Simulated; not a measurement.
# Geometry relaxation of ThRhSi3

ThRhSi3 (I4mm, 5 atoms in the cell), computed with DFT PBE, scalar-relativistic, plane waves, PAW, no spin polarisation.

The structure derives from a Materials Project entry. It belongs to a series of runs on one base structure; here: volume 17.768 Å³/atom.

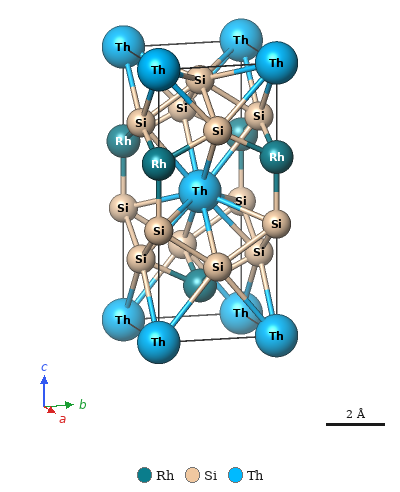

Figure 1. The structure as given in the input (ball-and-stick view of the cell 2 times as large as that of the calculation, set on its symmetry axes, seen slightly off an axis).

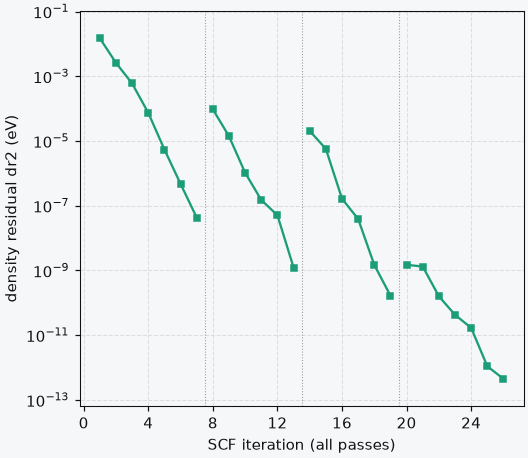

Figure 2. Convergence of the self-consistent field: density residual dr2 against the SCF iteration. The dotted lines part the SCF passes of the relaxation: geometry steps, rejected trials and re-solves on a re-selected basis. The passes take 7, 6, 6 and 7 iterations.

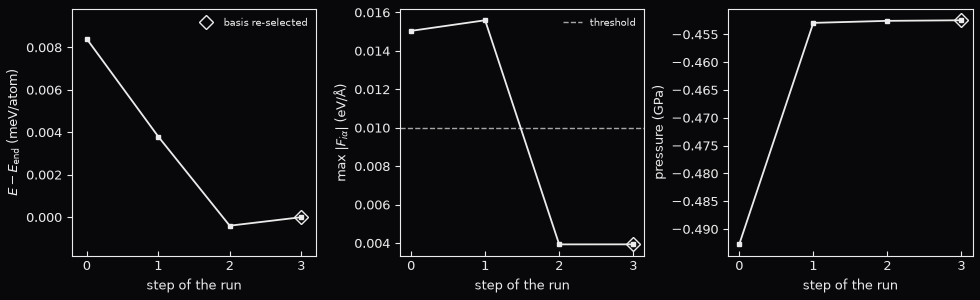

Figure 3. Progress of the relaxation, step by step (the first geometry is step 0 here and step 1 in the log). The atoms keep their places (all moves are under 0.005 Å). The cell stays as it was. The space group stays I4mm (No. 107). After 2 geometry steps the energy has fallen by next to nothing (0.0 meV per atom). The largest force component goes from 0.015 to 0.0039 eV/Å. Pressure: −0.49 GPa at the start and −0.45 GPa at the end. A last SCF at the same geometry on a re-selected plane-wave basis shifts the energy by +0.0 meV per atom. (Atoms are counted from 1 in the order of the input.)

The input that produced these results follows, with the program's output.

**Input file**
```yaml
crystal:
  lattice:
    - [-2.141849531, 2.141849531, 4.8414753331]
    - [2.141849531, -2.141849531, 4.8414753331]
    - [2.141849531, 2.141849531, -4.8414753331]
  atoms:
    - { symbol: Rh, position: [0.6553508172, 0.6553508172, 0.0] }
    - { symbol: Si, position: [0.4096781049, 0.4096781049, 0.0] }
    - { symbol: Si, position: [0.2642323977, 0.7642323977, 0.5] }
    - { symbol: Si, position: [0.7642323977, 0.2642323977, 0.5] }
    - { symbol: Th, position: [1.0005062923, 1.0005062923, 0.0] }
basis:
  ecutwfc: 420
  ecutrho_ratio: 4
kpoints:
  mp_grid: { grid: [8, 8, 8] }
hamiltonian:
  xc: pbe
scf:
  occupations: { method: gaussian, width: 0.05 }
output:
  forces: true
  stress: true
  eigenvalues: true
relax:
  f_tol: 0.01
  max_steps: 40
  cell: { stress_tol: 0.1, fix: [volume] }
```

Launched with:
```bash
dft run input.yaml --threads 8 --pin off --max-ram 12288MiB --backend cpu --events-out ev --progress --plain --runs-dir out
```

**Output**
```
Engine: dft, aarch64-unknown-linux-gnu
Pseudopotentials: kind: paw
Pseudopotential: Rh, paw, valence charge 17, recommended cutoff 420 eV (normal), Rh.paw
Pseudopotential: Si, paw, valence charge 4, recommended cutoff 420 eV (normal), Si.paw
Pseudopotential: Th, paw, valence charge 12, recommended cutoff 420 eV (normal), Th.paw
Functional definition: PBE
  parameter kappa = 0.804
  parameter beta = 0.06672455060314922
  exchange = pbe_x(kappa = kappa, mu = beta*pi^2/3)
  correlation = pbe_c(beta = beta)
Crystal: 5 atoms, lattice volume = 88.841 Å³
Basis set: ecut = 420 eV, 1737 PW (Γ), exchange–correlation on 80×80×80 points (8 copies of the dense FFT grid, shifted against one another)
Bands: 26, of which v1, the nominal top of the filled ones, is band 21 counted from 1 (20 counted from 0)
Symmetry: 8 space group operations
Space group: I4mm (ITA 107), of the structure as read, at distance tolerance 4.5e-5 Å
k-points: 59 of 512 (time reversal used)
Non-local potential: Rh, projectors of the file, l = 0: 3, l = 1: 2, l = 2: 2, l = 3: 1
Non-local potential: Si, projectors of the file, l = 0: 2, l = 1: 2, l = 2: 2
Non-local potential: Th, projectors of the file, l = 0: 3, l = 1: 2, l = 2: 2, l = 3: 3
PAW form: soft (Blöchl's): semilocal exchange-correlation on the pseudo side does not see the compensation charge
PAW one-centre angular grid: Rh, 590 points (default); XC on 64 Gauss nodes
PAW one-centre angular grid: Si, 110 points (default); XC on 64 Gauss nodes
PAW one-centre angular grid: Th, 590 points (default); XC on 64 Gauss nodes
Initial density: superposition of atomic densities (neutral atoms: chi_scale 0, normalization atom), corrected by the library's trained network
Initial wavefunctions: pseudopotential atomic-orbital guess
Functional: x = pbe(κ = 0.804, μ = 0.2195149727645171), c = pbe(β = 0.06672455060314922)
SCF iter   1: F=—  HF=-21548.086332 eV  |F-HF|=—  |Δ(HF+E_count)|=         —  Δρ=4.38e-3  dr2=1.49e-2  ethr=1.77e-3  ⟨swp⟩=5.6  Hψ=6822  notcnv=0
preconditioner: auto → none  [insulator: Δε(μ)=0.071 eV  Ē_g=8.438 eV  σ=0.050 eV  W_gap=0.62  n_scr=14 (ndim 8)  ℏωp=21.9 eV  f_vac=0.000  D(μ)=1.49/eV (n_scr^D=10)  ε∞_Penn≈7.8]
SCF iter   2: F=—  HF=-21548.086417 eV  |F-HF|=—  |Δ(HF+E_count)|=   8.49e-5  Δρ=2.14e-3  dr2=2.59e-3  ethr=3.65e-5  ⟨swp⟩=2.0  Hψ=2853  notcnv=0  defer=5
SCF iter   3: F=—  HF=-21548.086634 eV  |F-HF|=—  |Δ(HF+E_count)|=   2.17e-4  Δρ=1.09e-3  dr2=5.98e-4  ethr=6.32e-6  ⟨swp⟩=2.0  Hψ=2378  notcnv=0  defer=5
SCF iter   4: F=—  HF=-21548.086793 eV  |F-HF|=—  |Δ(HF+E_count)|=   1.59e-4  Δρ=2.57e-4  dr2=7.40e-5  ethr=1.46e-6  ⟨swp⟩=2.0  Hψ=2173  notcnv=0  defer=7
SCF iter   5: F=—  HF=-21548.086795 eV  |F-HF|=—  |Δ(HF+E_count)|=   2.26e-6  Δρ=8.69e-5  dr2=5.44e-6  ethr=1.81e-7  ⟨swp⟩=2.0  Hψ=2161  notcnv=0  defer=5
SCF iter   6: F=—  HF=-21548.086796 eV  |F-HF|=—  |Δ(HF+E_count)|=   6.51e-7  Δρ=2.84e-5  dr2=4.72e-7  ethr=1.33e-8  ⟨swp⟩=2.0  Hψ=2339  notcnv=0  defer=5
SCF iter   7: F=-21548.086796 eV  HF=-21548.086796 eV  |F-HF|=1.62e-9  |Δ(HF+E_count)|=   6.70e-8  Δρ=8.97e-6  dr2=4.30e-8  ethr=2.44e-10  ⟨swp⟩=8.9  Hψ=6515  notcnv=0
SCF 1 converged in 7 iterations: F = -21548.086796 eV  dr2 = 4.30e-8
  greatest PAW one-centre occupation: 1.000 electrons in one spin orbital (limit 2), on the Rh atom at site 0 (counted from 0), in its partial waves of l = 0
relax step   1: F+E_penalty+E_count = -21548.08679615 eV  Δ(F+E_penalty+E_count) = +0.000e0 eV  max|allowed force component| = 1.504e-2 eV/Å  Δτ_max = 0.0000 Å  P = -0.493 GPa  Ω = 88.841 Å³  fix = [volume]  reactions: volume -0.493 GPa  (7 SCF iters, dr2 threshold 1.00e-7 eV, accepted)
Initial density: handed on by an earlier stage of this run
Initial wavefunctions: those handed on with the density
iter 1 solved again at ethr=2.18e-7 eV; its pass at ethr=3.10e-3 eV (dr2=8.95e-5 eV) is discarded
SCF iter   1: F=—  HF=-21548.086843 eV  |F-HF|=—  |Δ(HF+E_count)|=         —  Δρ=2.34e-4  dr2=9.50e-5  ethr=2.18e-7  ⟨swp⟩=2.4  Hψ=8405  notcnv=0
preconditioner: auto → none  [insulator: Δε(μ)=0.059 eV  Ē_g=8.436 eV  σ=0.050 eV  W_gap=0.53  n_scr=14 (ndim 8)  ℏωp=21.9 eV  f_vac=0.000  D(μ)=1.54/eV (n_scr^D=10)  ε∞_Penn≈7.8]
SCF iter   2: F=—  HF=-21548.086818 eV  |F-HF|=—  |Δ(HF+E_count)|=   2.53e-5  Δρ=9.17e-5  dr2=1.40e-5  ethr=2.18e-7  ⟨swp⟩=2.0  Hψ=2447  notcnv=0
SCF iter   3: F=—  HF=-21548.086819 eV  |F-HF|=—  |Δ(HF+E_count)|=   1.34e-6  Δρ=4.86e-5  dr2=1.04e-6  ethr=3.41e-8  ⟨swp⟩=2.0  Hψ=2446  notcnv=0
SCF iter   4: F=—  HF=-21548.086819 eV  |F-HF|=—  |Δ(HF+E_count)|=   7.19e-8  Δρ=1.55e-5  dr2=1.50e-7  ethr=2.52e-9  ⟨swp⟩=2.0  Hψ=2384  notcnv=0
SCF iter   5: F=—  HF=-21548.086819 eV  |F-HF|=—  |Δ(HF+E_count)|=   6.57e-9  Δρ=5.67e-6  dr2=5.06e-8  ethr=3.65e-10  ⟨swp⟩=2.1  Hψ=2286  notcnv=0
SCF iter   6: F=-21548.086819 eV  HF=-21548.086819 eV  |F-HF|=4.04e-10  |Δ(HF+E_count)|=   8.08e-9  Δρ=1.36e-6  dr2=1.23e-9  ethr=3.45e-11  ⟨swp⟩=3.0  Hψ=5955  notcnv=0
SCF 2 converged in 6 iterations: F = -21548.086819 eV  dr2 = 1.23e-9
relax step   2: F+E_penalty+E_count = -21548.08681927 eV  Δ(F+E_penalty+E_count) = -2.311e-5 eV  max|allowed force component| = 1.559e-2 eV/Å  Δτ_max = 0.0031 Å  P = -0.453 GPa  Ω = 88.841 Å³  energy of the carried Pulay correction = +2.418e-17 eV  fix = [volume]  reactions: volume -0.453 GPa  (6 SCF iters, dr2 threshold 1.41e-8 eV, accepted)
iter 1 solved again at ethr=4.84e-8 eV; its pass at ethr=3.10e-3 eV (dr2=1.99e-5 eV) is discarded
SCF iter   1: F=—  HF=-21548.086845 eV  |F-HF|=—  |Δ(HF+E_count)|=         —  Δρ=8.39e-5  dr2=2.04e-5  ethr=4.84e-8  ⟨swp⟩=2.1  Hψ=8953  notcnv=0
preconditioner: auto → none  [insulator: Δε(μ)=0.058 eV  Ē_g=8.437 eV  σ=0.050 eV  W_gap=0.53  n_scr=14 (ndim 8)  ℏωp=21.9 eV  f_vac=0.000  D(μ)=1.55/eV (n_scr^D=10)  ε∞_Penn≈7.8]
SCF iter   2: F=—  HF=-21548.086841 eV  |F-HF|=—  |Δ(HF+E_count)|=   4.09e-6  Δρ=4.51e-5  dr2=5.69e-6  ethr=4.84e-8  ⟨swp⟩=2.0  Hψ=2447  notcnv=0
SCF iter   3: F=—  HF=-21548.086840 eV  |F-HF|=—  |Δ(HF+E_count)|=   7.17e-7  Δρ=1.67e-5  dr2=1.64e-7  ethr=1.39e-8  ⟨swp⟩=2.0  Hψ=2447  notcnv=0
SCF iter   4: F=—  HF=-21548.086840 eV  |F-HF|=—  |Δ(HF+E_count)|=   1.79e-8  Δρ=6.25e-6  dr2=3.89e-8  ethr=4.00e-10  ⟨swp⟩=2.0  Hψ=2444  notcnv=0
iter 5 did not close the SCF: its close was put off for the readings that it lacked (scf_convergence_deferred on its scf_iter line)
SCF iter   5: F=-21548.086840 eV  HF=-21548.086840 eV  |F-HF|=1.78e-10  |Δ(HF+E_count)|=   3.87e-9  Δρ=1.88e-6  dr2=1.48e-9  ethr=9.49e-11  ⟨swp⟩=2.0  Hψ=2330  notcnv=0
SCF iter   6: F=-21548.086840 eV  HF=-21548.086840 eV  |F-HF|=7.64e-11  |Δ(HF+E_count)|=  4.51e-10  Δρ=4.84e-7  dr2=1.66e-10  ethr=3.62e-12  ⟨swp⟩=2.9  Hψ=4599  notcnv=0
SCF 3 converged in 6 iterations: F = -21548.086840 eV  dr2 = 1.66e-10
relax step   3: F+E_penalty+E_count = -21548.08684037 eV  Δ(F+E_penalty+E_count) = -2.110e-5 eV  max|allowed force component| = 3.936e-3 eV/Å  Δτ_max = 0.0011 Å  P = -0.453 GPa  Ω = 88.841 Å³  energy of the carried Pulay correction = -4.031e-18 eV  fix = [volume]  reactions: volume -0.453 GPa  (6 SCF iters, dr2 threshold 1.52e-8 eV, accepted)
Initial wavefunctions: pseudopotential atomic-orbital guess (no wavefunctions were taken with the density)
iter 1 solved again at ethr=5.47e-7 eV; its pass at ethr=3.10e-3 eV (dr2=2.24e-4 eV) is discarded
SCF iter   1: F=—  HF=-21548.086841 eV  |F-HF|=—  |Δ(HF+E_count)|=         —  Δρ=1.30e-6  dr2=1.49e-9  ethr=5.47e-7  ⟨swp⟩=3.0  Hψ=10850  notcnv=0
eigensolver tolerance schedule: the retry pair's looser diagonalisation over-reported the residual by 150990.86 of it (diagonalisation noise at an unbounded share of the residual, at the tolerance the schedule requests for it); recorded, not acted on — ethr = c·dr2/N_el stays at c = 1.0e-1
SCF iter   2: F=—  HF=-21548.086838 eV  |F-HF|=—  |Δ(HF+E_count)|=   3.76e-6  Δρ=9.52e-7  dr2=1.32e-9  ethr=3.62e-12  ⟨swp⟩=4.0  Hψ=4772  notcnv=0
iter 3 did not close the SCF: its close was put off for the readings that it lacked (scf_convergence_deferred on its scf_iter line)
SCF iter   3: F=-21548.086838 eV  HF=-21548.086838 eV  |F-HF|=8.73e-11  |Δ(HF+E_count)|=  2.40e-10  Δρ=4.61e-7  dr2=1.59e-10  ethr=3.22e-12  ⟨swp⟩=2.0  Hψ=2058  notcnv=0
iter 4 did not close the SCF: its close was put off for the readings that it lacked (scf_convergence_deferred on its scf_iter line)
SCF iter   4: F=-21548.086838 eV  HF=-21548.086838 eV  |F-HF|=1.09e-11  |Δ(HF+E_count)|=  1.82e-11  Δρ=2.36e-7  dr2=4.25e-11  ethr=1.00e-12  ⟨swp⟩=1.0  Hψ=1534  notcnv=0
iter 5 did not close the SCF: its close was put off for the readings that it lacked (scf_convergence_deferred on its scf_iter line)
SCF iter   5: F=-21548.086838 eV  HF=-21548.086838 eV  |F-HF|=1.82e-11  |Δ(HF+E_count)|=  1.46e-11  Δρ=9.07e-8  dr2=1.68e-11  ethr=1.00e-12  ⟨swp⟩=1.7  Hψ=1888  notcnv=0
iter 6 did not close the SCF: its close was put off for the readings that it lacked (scf_convergence_deferred on its scf_iter line)
SCF iter   6: F=-21548.086838 eV  HF=-21548.086838 eV  |F-HF|=7.28e-12  |Δ(HF+E_count)|=  1.09e-11  Δρ=3.31e-8  dr2=1.09e-12  ethr=1.00e-12  ⟨swp⟩=1.0  Hψ=1534  notcnv=0
SCF iter   7: F=-21548.086838 eV  HF=-21548.086838 eV  |F-HF|=1.09e-11  |Δ(HF+E_count)|=  3.64e-12  Δρ=1.88e-8  dr2=4.48e-13  ethr=1.00e-12  ⟨swp⟩=1.7  Hψ=3776  notcnv=0
SCF 4 converged in 7 iterations: F = -21548.086838 eV  dr2 = 4.48e-13
relax step   4: F+E_penalty+E_count = -21548.08683766 eV  Δ(F+E_penalty+E_count) = +2.713e-6 eV  max|allowed force component| = 3.938e-3 eV/Å  Δτ_max = 0.0000 Å  P = -0.452 GPa  Ω = 88.841 Å³  fix = [volume]  reactions: volume -0.452 GPa  stress off target by 3.01e-3 GPa on what of the cell is left free  SCF on the basis re-selected at this cell (its energy is not comparable with the rows above)  (7 SCF iters)
basis re-selected at this cell: Δ(F+E_penalty+E_count) = +2.713e-6 eV, ΔP = +0.000 GPa vs the last step (what re-selecting the basis moved, of the pressure what is left beyond the Pulay correction that the steps carried, after the strain that the cell walked since its last selection, with what the two solves' SCF thresholds leave and, on support functions, any second-order correction that the steps lacked; it is no measure of the basis error at this ecutwfc). This SCF's stress stands 3.01e-3 GPa from its target on what of the cell is left free (relax.cell.stress_tol is 1.00e-1 GPa) and its largest allowed force component is 3.94e-3 eV/Å (relax.f_tol is 1.00e-2 eV/Å): within both
SCF converged after 7 iterations
Free energy (F): -21548.086838 eV
Harris-Foulkes:  -21548.086838 eV  (|F-HF|=1.09e-11)
Internal energy: -21548.084899 eV  (E = F + TS)
E sigma→0 (E₀):  -21548.085869 eV
Entropy (-TS):   -0.001938 eV (-0.388 meV/atom)
Fermi energy:    14.429294 eV
--- Per-component energies (eV) ---
  E_band       = -144.067155
  E_kinetic    = 927.189173
  E_local      = -3059.421891  (includes V_loc(G=0)·N_el)
  E_nonlocal   = 588.234250
  E_hartree    = 1163.686637
  E_xc         = -780.659038
  E_vxc        = -602.295749  (∫ρ·V_xc dr)
  E_paw        = -17173.733594  (= ΣΔE_a)
  E_vpaw       = -325.147150  (= ΣTr[D̂ρ^β])
  E_aug_tail   = 0.000922  (compensation charges beyond the density's cutoff)
  E_ewald      = -3213.381358
  E_smearing   = -0.001938  (= −TS)
  E_closure    = -0.000000  (closes the sum)
  Σ components = -21548.086838   (vs F -21548.086838, Δ=0.00e0)
--- Forces (eV/Å), atoms counted from 1 ---
  atom   1  Rh    -0.00000000     0.00000000     0.00080949
  atom   2  Si     0.00000000    -0.00000000    -0.00393788
  atom   3  Si    -0.00000000     0.00000000     0.00237820
  atom   4  Si     0.00000000    -0.00000000     0.00237820
  atom   5  Th     0.00000000     0.00000000    -0.00162815
  max |Σ_I F_I| component: 1.39e-7 eV/Å
--- Stress (GPa, compression-positive) ---
       -0.453960       0.000000       0.000000
        0.000000      -0.453960      -0.000000
        0.000000      -0.000000      -0.449446
  P = ⅓ Tr σ = -0.4525 GPa (-4.525 kbar)
--- Band table (eV; the first three rows and the last of 59) ---
  k-point 0: bands = ["-64.4562", "-32.3987", "-32.3852", "-32.3852", "-25.2836", "-3.4480", "-3.1818", "-3.1818", "2.4327", "7.7554", "7.7948", "9.0996", "9.0996", "10.5268", "10.5545", "11.1640", "11.5934", "12.3869", "12.3869", "14.0552", "14.0552", "15.2022", "15.3898", "15.9646", "16.1805", "16.1805"]
  k-point 1: bands = ["-64.4562", "-32.3986", "-32.3855", "-32.3855", "-25.2810", "-3.4370", "-3.2499", "-3.2270", "2.7448", "7.2081", "7.7004", "8.8616", "9.3961", "10.8505", "11.0984", "11.1752", "11.4250", "12.5057", "12.5088", "12.9723", "13.7967", "15.3678", "15.6901", "16.0550", "16.0946", "16.1633"]
  k-point 2: bands = ["-64.4561", "-32.3984", "-32.3863", "-32.3862", "-25.2751", "-3.4259", "-3.3671", "-3.3336", "3.5368", "6.4032", "7.3375", "9.0053", "9.9083", "10.2751", "10.6616", "11.2980", "11.8176", "12.0723", "12.5435", "12.9983", "14.3267", "15.4868", "15.8957", "16.0726", "16.1248", "16.2358"]
  k-point 58: bands = ["-64.4562", "-32.3989", "-32.3852", "-32.3852", "-25.2824", "-3.6081", "-3.1891", "-3.1891", "3.5126", "6.2924", "7.4186", "9.5918", "9.5918", "9.6794", "11.2370", "11.6009", "11.6009", "11.7106", "13.6049", "14.6270", "14.6270", "15.3202", "15.4418", "15.7795", "16.1580", "16.2494"]
--- Relaxed structure (3 steps of the walk, 3 accepted, 1 SCFs on fresh bases) ---
  F+E_penalty+E_count = -21548.08683766 eV   max|allowed force component| = 3.938e-3 eV/Å   (the final SCF, on the basis selected at the relaxed cell)
  cell:  # Å, volume = 88.8414 Å³
    - [-2.1419698775397276, 2.1419698775397276, 4.840931311971228]
    - [2.1419698775397276, -2.1419698775397276, 4.840931311971228]
    - [2.1419698775397276, 2.1419698775397276, -4.840931311971228]
  atoms:
    - { symbol: Rh, position: [0.6555131470949822, 0.6555131470949822, -1.1316624751452034e-33] }
    - { symbol: Si, position: [0.4098916133156211, 0.4098916133156211, -1.381520985396025e-33] }
    - { symbol: Si, position: [0.26414741642658945, 0.7641474164265893, 0.5] }
    - { symbol: Si, position: [0.7641474164265893, 0.26414741642658945, 0.5] }
    - { symbol: Th, position: [1.0003004165362186, 1.0003004165362186, -1.4334043644990401e-33] }
```

**Trajectory as extended XYZ (Å, eV, eV/Å), 4 frames, from step=1 to step=4**
```
5
Lattice="-2.1418 2.1418 4.8415 2.1418 -2.1418 4.8415 2.1418 2.1418 -4.8415" Properties=species:S:1:pos:R:3:forces:R:3 step=1 energy=-21548.08680 pressure_GPa=-0.49
Rh    0.0000    0.0000    6.3457    0.0000   0.0000   0.0151
Si    0.0000    0.0000    3.9669    0.0000   0.0000   0.0144
Si    2.1418    0.0000    2.5585    0.0000   0.0000  -0.0085
Si    0.0000    2.1418    2.5585    0.0000   0.0000  -0.0085
Th    0.0000    0.0000    9.6879    0.0000   0.0000  -0.0124
5
Lattice="-2.1422 2.1422 4.8398 2.1422 -2.1422 4.8398 2.1422 2.1422 -4.8398" Properties=species:S:1:pos:R:3:forces:R:3 step=2 energy=-21548.08682 pressure_GPa=-0.45
Rh    0.0000    0.0000    6.3452    0.0000   0.0000   0.0015
Si    0.0000    0.0000    3.9669    0.0000   0.0000   0.0074
Si    2.1422    0.0000    2.5577    0.0000   0.0000  -0.0123
Si    0.0000    2.1422    2.5577    0.0000   0.0000  -0.0123
Th    0.0000    0.0000    9.6815    0.0000   0.0000   0.0156
5
Lattice="-2.1420 2.1420 4.8409 2.1420 -2.1420 4.8409 2.1420 2.1420 -4.8409" Properties=species:S:1:pos:R:3:forces:R:3 step=3 energy=-21548.08684 pressure_GPa=-0.45
Rh    0.0000    0.0000    6.3466    0.0000   0.0000   0.0008
Si    0.0000    0.0000    3.9685    0.0000   0.0000  -0.0039
Si    2.1420    0.0000    2.5574    0.0000   0.0000   0.0024
Si    0.0000    2.1420    2.5574    0.0000   0.0000   0.0024
Th    0.0000    0.0000    9.6848    0.0000   0.0000  -0.0016
5
Lattice="-2.1420 2.1420 4.8409 2.1420 -2.1420 4.8409 2.1420 2.1420 -4.8409" Properties=species:S:1:pos:R:3:forces:R:3 step=4 energy=-21548.08684 pressure_GPa=-0.45
Rh    0.0000    0.0000    6.3466    0.0000   0.0000   0.0008
Si    0.0000    0.0000    3.9685    0.0000   0.0000  -0.0039
Si    2.1420    0.0000    2.5574    0.0000   0.0000   0.0024
Si    0.0000    2.1420    2.5574    0.0000   0.0000   0.0024
Th    0.0000    0.0000    9.6848    0.0000   0.0000  -0.0016
```

**Summary**

| quantity | value |
| --- | --- |
| outcome | converged |
| space group (tolerance 0.01 Å) | I4mm (107) |
| electrons treated | 41 |
| free energy | −21548.0868 eV |
| Fermi energy | 14.429 eV |
| gap on the k-point mesh | none (metallic) |
| pressure | −0.45 GPa |
| final volume | 88.84 Å³ |
| largest force (length of the vector) at the end | 0.004 eV/Å |
| final cell | a = 5.711 Å, b = 5.711 Å, c = 5.711 Å, α = 135.94°, β = 135.94°, γ = 64.07° |
| hardware | 8 threads of Arm Neoverse V2, 24 GiB of memory available, shared host |
| wall time | 9.1 s (CPU time 68 s) |
| peak memory | 0.56 GiB |

Spin–orbit coupling is left out, which matters for Th.
